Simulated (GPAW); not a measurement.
# KI: which peaks come from the k-mesh?

KI in the cubic space group Fm3̄m, a = 7.066 Å. Two runs with PBE in GPAW differ in the mesh of k-points. The plot shows ε₂, with Lorentzian lines of 0.30 eV full width. The finer run also keeps more bands (76 against 50), which lie too high to show in the plot.

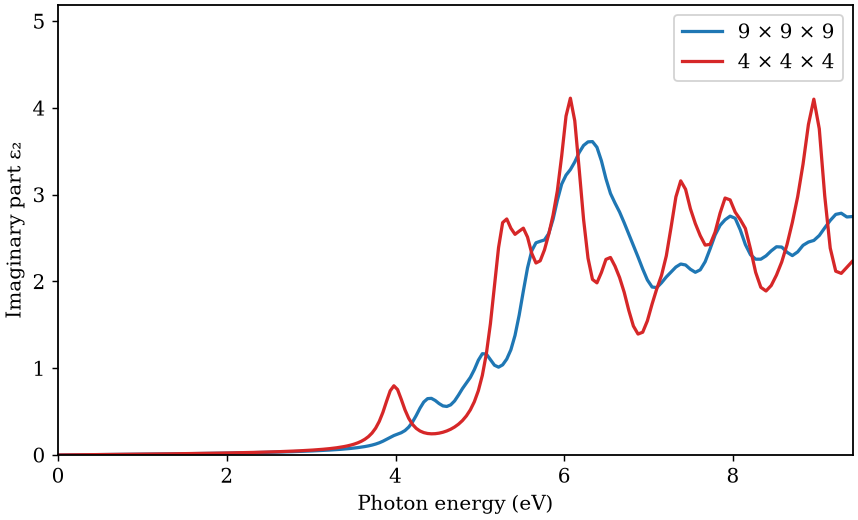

The two curves differ by up to 40 % of the tallest peak. The coarse mesh has peaks at 4.0, 5.3 and 9.0 eV where the fine one gives less than two thirds of the height. With few points each transition shows as a line of its own, so such peaks belong largely to the sampling, not to the crystal.

Values given without a source come from calculations.

Wall times in the study that this comes from, which may hold more runs than are used here (GPAW, PBE, KI, 2 atoms, cutoff 500 eV), all on 1 thread of Arm Neoverse V2, shared host:

| run | k-mesh | local-field cutoff | wall time |
| --- | --- | --- | --- |
| SCF | 6×6×6 | – | 6.4 s |
| states at fixed density | 9×9×9 | – | 3.6 min |
| dielectric function | 9×9×9 | 60 eV | 19 s |
| states at fixed density | 4×4×4 | – | 23 s |
| dielectric function | 4×4×4 | 60 eV | 5.4 s |

Each time is that of one step. Some steps read the files of earlier runs, which need not all be listed here.
